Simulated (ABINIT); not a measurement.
**Positron calculation of Cl (part 1 of 2)**

The run: positron calculation of Cl (Cmce, 4 atoms in the cell). Method and program: Kohn-Sham DFT of a periodic cell, PBE, JTH PAW PBE v2.0, no spin polarisation (ABINIT 10.8.3).

The structure derives from an entry of the Crystallography Open Database.

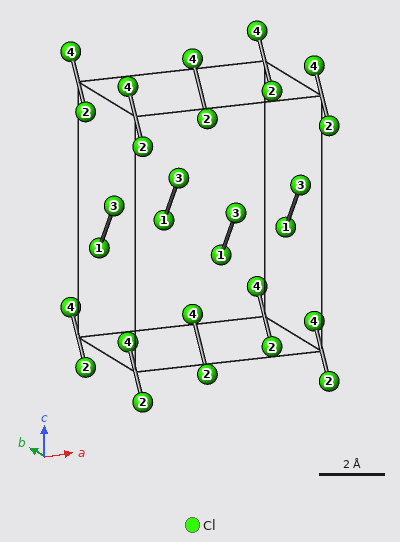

The structure as given in the input (ball-and-stick view of the cell 2 times as large as that of the calculation, set on its symmetry axes, seen slightly off an axis; atoms are numbered from 1 in the order of the input). An atom can appear more than once, as a periodic image. Near neighbours in the periodic cell (some may lie outside the picture): Cl has 1 Cl at 2.02 Å.

**Input**
```
ndtset 2

pp_dirpath "./"
pseudos "Cl.GGA_PBE-JTH.xml"

acell 3*1.0
rprim
     5.9431886619    -4.2518837804     0.0000000000
     5.9431886619     4.2518837804     0.0000000000
     0.0000000000     0.0000000000    15.5146514832
ntypat 1
znucl 17
natom 4
typat 1 1 1 1
chkprim 0
chksymtnons 0
tolsym 1.0e-6
xred
   0.3700000000   0.6300000000   0.4000000000
   0.1300000000   0.8700000000   0.9000000000
   0.6300000000   0.3700000000   0.6000000000
   0.8700000000   0.1300000000   0.1000000000

ecut 25.0
pawecutdg 47.0

ixc 11

nstep 80

iomode 3
prteig 0
prtebands 0
prtwf 0

kptopt1 1
ngkpt1 5 5 3
nshiftk1 1
shiftk1 0.0 0.0 0.0
nband1 18
occopt1 3
tsmear1 0.05 eV
tolvrs1 1.0e-10
prtden1 1

positron2 1
ixcpositron2 11
getden2 1
kptopt2 0
nkpt2 1
kpt2 0.0 0.0 0.0
nband2 1
occopt2 2
occ2 1.0
posocc2 1.0
toldfe2 1.0e-7
nline2 10
nnsclo2 2
optforces2 0
optstress2 0
prtden2 0
```

Machine: 1 thread of Arm Neoverse V1, 112 GiB of memory available, shared host.

Launched with:
```bash
abinit run.abi > log 2>&1
```

**What the program printed**
```
.Version 10.8.3 of ABINIT
 DATASET    1 : space group Cm c a (# 64); Bravais oC (1-face-center ortho.)
================================================================================
 Values of the parameters that define the memory need for DATASET  1.
     intxc =       0    ionmov =       0      iscf =      17    lmnmax =       8
     lnmax =       4     mgfft =      72  mpssoang =       2    mqgrid =    4789
     natom =       4  nloc_mem =       2    nspden =       1   nspinor =       1
    nsppol =       1      nsym =       8    n1xccc =       1    ntypat =       1
    occopt =       3   xclevel =       2
       mpw =        4705          nfft =       93312          nkpt =          18
 PAW method is used; the additional fine FFT grid is defined by:
   mgfftf=        96    nfftf =    221184
================================================================================
================================================================================

 DATASET    2 : space group Cm c a (# 64); Bravais oC (1-face-center ortho.)
================================================================================
 Values of the parameters that define the memory need for DATASET  2.
     intxc =       0    ionmov =       0      iscf =      17    lmnmax =       8
     lnmax =       4     mgfft =      72  mpssoang =       2    mqgrid =    4789
     natom =       4  nloc_mem =       2    nspden =       1   nspinor =       1
    nsppol =       1      nsym =       8    n1xccc =       1    ntypat =       1
    occopt =       2   xclevel =       2
       mpw =        2338          nfft =       93312          nkpt =           1
 PAW method is used; the additional fine FFT grid is defined by:
   mgfftf=        96    nfftf =    221184
================================================================================
================================================================================

--------------------------------------------------------------------------------
------------- Echo of variables that govern the present computation ------------
--------------------------------------------------------------------------------
 -outvars: echo values of preprocessed input variables --------
            acell      1.0000000000E+00  1.0000000000E+00  1.0000000000E+00 Bohr
              amu      3.54527000E+01
          chkprim           0
      chksymtnons           0
             ecut      2.50000000E+01 Hartree
           getden1          0
           getden2          1
              ixc          11
      ixcpositron1          1
      ixcpositron2         11
           jdtset        1    2
           kptopt1          1
           kptopt2          0
         kptrlatt        5    0    0      0    5    0      0    0    3
          kptrlen1     3.65376543E+01
          kptrlen2     3.00000000E+01
            natom           4
            nband1         18
            nband2          1
           ndtset           2
            ngfft          36      36      72
          ngfftdg          48      48      96
             nkpt1         18
             nkpt2          1
            nline1          4
            nline2         10
           nnsclo1          0
           nnsclo2          2
            nstep          80
             nsym           8
           ntypat           1
           occopt1          3
           occopt2          2
        optforces1          2
        optforces2          0
        optstress1          1
        optstress2          0
        pawecutdg      4.70000000E+01 Hartree
         positron1          0
         positron2          1
           prtden1          1
           prtden2          0
        prtebands           0
           prteig           0
            prtwf           0
            rprim      5.9431886619E+00 -4.2518837804E+00  0.0000000000E+00
                       5.9431886619E+00  4.2518837804E+00  0.0000000000E+00
                       0.0000000000E+00  0.0000000000E+00  1.5514651483E+01
           shiftk1     0.00000000E+00  0.00000000E+00  0.00000000E+00
           shiftk2     5.00000000E-01  5.00000000E-01  5.00000000E-01
          spgroup          64
           toldfe1     0.00000000E+00 Hartree
           toldfe2     1.00000000E-07 Hartree
           tolsym      1.00000000E-06
           tolvrs1     1.00000000E-10
           tolvrs2     0.00000000E+00
           tsmear1     1.83746611E-03 Hartree
           tsmear2     1.00000000E-02 Hartree
            typat      1  1  1  1
           useylm           1
           xangst      3.1449999978E+00  5.8499999960E-01  3.2839999978E+00
                       3.1449999978E+00  1.6649999989E+00  7.3889999950E+00
                       3.1449999978E+00 -5.8499999960E-01  4.9259999967E+00
                       3.1449999978E+00 -1.6649999989E+00  8.2099999944E-01
            xcart      5.9431886619E+00  1.1054897829E+00  6.2058605933E+00
                       5.9431886619E+00  3.1463939975E+00  1.3963186335E+01
                       5.9431886619E+00 -1.1054897829E+00  9.3087908899E+00
                       5.9431886619E+00 -3.1463939975E+00  1.5514651483E+00
             xred      3.7000000000E-01  6.3000000000E-01  4.0000000000E-01
                       1.3000000000E-01  8.7000000000E-01  9.0000000000E-01
                       6.3000000000E-01  3.7000000000E-01  6.0000000000E-01
                       8.7000000000E-01  1.3000000000E-01  1.0000000000E-01
            znucl       17.00000

================================================================================

 chkinp: Checking input parameters for consistency, jdtset=   1.

 chkinp: Checking input parameters for consistency, jdtset=   2.

================================================================================
== DATASET  1 ==================================================================

--- !DatasetInfo
iteration_state: {dtset: 1, }
dimensions: {natom: 4, nkpt: 18, mband: 18, nsppol: 1, nspinor: 1, nspden: 1, mpw: 4705, }
cutoff_energies: {ecut:  25.0, pawecutdg:  47.0, }
electrons: {nelect:   2.80000000E+01, charge:   0.00000000E+00, occopt:   3.00000000E+00, tsmear:   1.83746611E-03, }
meta: {optdriver: 0, ionmov: 0, optcell: 0, iscf: 17, paral_kgb: 0, }
...

 Exchange-correlation functional for the present dataset will be:
  GGA: Perdew-Burke-Ernzerhof functional - ixc=11
  J.P.Perdew, K.Burke, M.Ernzerhof, PRL 77, 3865 (1996)

 Real(R)+Recip(G) space primitive vectors, cartesian coordinates (Bohr,Bohr^-1):
 R(1)=  5.9431887 -4.2518838  0.0000000  G(1)=  0.0841299 -0.1175949  0.0000000
 R(2)=  5.9431887  4.2518838  0.0000000  G(2)=  0.0841299  0.1175949  0.0000000
 R(3)=  0.0000000  0.0000000 15.5146515  G(3)=  0.0000000  0.0000000  0.0644552
 Unit cell volume ucvol=  7.8410265E+02 bohr^3
 Angles (23,13,12)=  9.00000000E+01  9.00000000E+01  7.11614758E+01 degrees

 Coarse grid specifications (used for wave-functions):

 getcut: wavevector=  0.0000  0.0000  0.0000  ngfft=  36  36  72
         ecut(hartree)=     25.000   => boxcut(ratio)=   2.06184

 Fine grid specifications (used for densities):

 getcut: wavevector=  0.0000  0.0000  0.0000  ngfft=  48  48  96
         ecut(hartree)=     47.000   => boxcut(ratio)=   2.00500

--- Pseudopotential description ------------------------------------------------
- pspini: atom type   1  psp file is ./Cl.GGA_PBE-JTH.xml
 Pseudopotential format is: paw10
 basis_size (lnmax)=  4 (lmn_size=  8), orbitals=   0   0   1   1
 Spheres core radius: rc_sph= 1.80364889
 Shapefunction is SIN type: shapef(r)=[sin(pi*r/rshp)/(pi*r/rshp)]**2
 Radius for shape functions =  1.25423680
 Compensation charge density is not taken into account in XC energy/potential

   5.26887531E+02                                ecore*ucvol(ha*bohr**3)
--------------------------------------------------------------------------------

================================================================================

--- !BeginCycle
iteration_state: {dtset: 1, }
solver: {iscf: 17, nstep: 80, nline: 4, wfoptalg: 10, }
tolerances: {tolvrs: 1.00E-10, }
...

     iter   Etot(hartree)      deltaE(h)  residm     nres2
 ETOT  1  -60.461321867420    -6.046E+01 9.823E-02 1.028E+01
 ETOT  2  -60.493257754446    -3.194E-02 1.404E-02 8.701E-01
 ETOT  3  -60.491565456750     1.692E-03 1.166E-03 2.696E-02
 ETOT  4  -60.491631713926    -6.626E-05 2.705E-03 5.247E-03
 ETOT  5  -60.491661637284    -2.992E-05 1.122E-03 2.612E-04
 ETOT  6  -60.491664032912    -2.396E-06 1.298E-03 5.511E-05
 ETOT  7  -60.491664953250    -9.203E-07 1.387E-04 4.034E-06
 ETOT  8  -60.491664995510    -4.226E-08 1.121E-04 4.208E-07
 ETOT  9  -60.491665001308    -5.799E-09 3.983E-05 1.882E-08
 ETOT 10  -60.491665001579    -2.711E-10 2.503E-05 4.490E-09
 ETOT 11  -60.491665001662    -8.286E-11 1.634E-05 4.321E-10
 ETOT 12  -60.491665001666    -3.325E-12 9.354E-06 5.065E-11

 At SCF step   12       nres2   =  5.07E-11 < tolvrs=  1.00E-10 =>converged.

 Cartesian components of stress tensor (hartree/bohr^3)
  sigma(1 1)= -3.93357046E-05  sigma(3 2)=  0.00000000E+00
  sigma(2 2)= -1.50750519E-05  sigma(3 1)=  0.00000000E+00
  sigma(3 3)= -6.96235981E-06  sigma(2 1)=  0.00000000E+00

--- !ResultsGS
iteration_state: {dtset: 1, }
comment   : Summary of ground state results
lattice_vectors:
- [  5.9431887,  -4.2518838,   0.0000000, ]
- [  5.9431887,   4.2518838,   0.0000000, ]
- [  0.0000000,   0.0000000,  15.5146515, ]
lattice_lengths: [   7.30753,    7.30753,   15.51465, ]
lattice_angles: [ 90.000,  90.000,  71.161, ] # degrees, (23, 13, 12)
lattice_volume:   7.8410265E+02
convergence: {deltae: -3.325E-12, res2:  5.065E-11, residm:  9.354E-06, diffor: null, }
etotal    :  -6.04916650E+01
entropy   :   0.00000000E+00
fermie    :   4.07617752E-02
cartesian_stress_tensor: # hartree/bohr^3
- [ -3.93357046E-05,   0.00000000E+00,   0.00000000E+00, ]
- [  0.00000000E+00,  -1.50750519E-05,   0.00000000E+00, ]
- [  0.00000000E+00,   0.00000000E+00,  -6.96235981E-06, ]
pressure_GPa:   6.0189E-01
xred      :
- [  3.7000E-01,   6.3000E-01,   4.0000E-01, Cl]
- [  1.3000E-01,   8.7000E-01,   9.0000E-01, Cl]
- [  6.3000E-01,   3.7000E-01,   6.0000E-01, Cl]
- [  8.7000E-01,   1.3000E-01,   1.0000E-01, Cl]
cartesian_forces: # hartree/bohr
- [  1.28293997E-20,  -1.14767150E-03,  -1.90547667E-03, ]
- [ -2.22098831E-20,   1.14767150E-03,  -1.90547667E-03, ]
- [ -3.44891618E-21,   1.14767150E-03,   1.90547667E-03, ]
- [  1.28293997E-20,  -1.14767150E-03,   1.90547667E-03, ]
force_length_stats: {min:   2.22440806E-03, max:   2.22440806E-03, mean:   2.22440806E-03, }
...

 Integrated electronic density in atomic spheres:
 ------------------------------------------------
 Atom  Sphere_radius  Integrated_density
    1        1.80365          4.29686897
    2        1.80365          4.29686897
    3        1.80365          4.29686897
    4        1.80365          4.29686897

================================================================================

 ----iterations are completed or convergence reached----

 Mean square residual over all n,k,spin=   72.487E-09; max=  93.543E-07
 reduced coordinates (array xred) for    4 atoms
       0.370000000000      0.630000000000      0.400000000000
       0.130000000000      0.870000000000      0.900000000000
       0.630000000000      0.370000000000      0.600000000000
       0.870000000000      0.130000000000      0.100000000000
 rms dE/dt=  1.7527E-02; max dE/dt=  2.9563E-02; dE/dt below (all hartree)
    1      -0.004879765838      0.004879765838      0.029562806407
    2       0.004879765838     -0.004879765838      0.029562806407
    3       0.004879765838     -0.004879765838     -0.029562806407
    4      -0.004879765838      0.004879765838     -0.029562806407

 cartesian coordinates (angstrom) at end:
    1      3.14499999784097     0.58499999960203     3.28399999777684
    2      3.14499999784097     1.66499999886732     7.38899999499790
    3      3.14499999784097    -0.58499999960203     4.92599999666526
    4      3.14499999784097    -1.66499999886732     0.82099999944421
```

Cost: the ABINIT run behind this (4 atoms in its input) took 54 s of wall time on one thread of Arm Neoverse V1. The machine was shared with other jobs, which can slow a run.
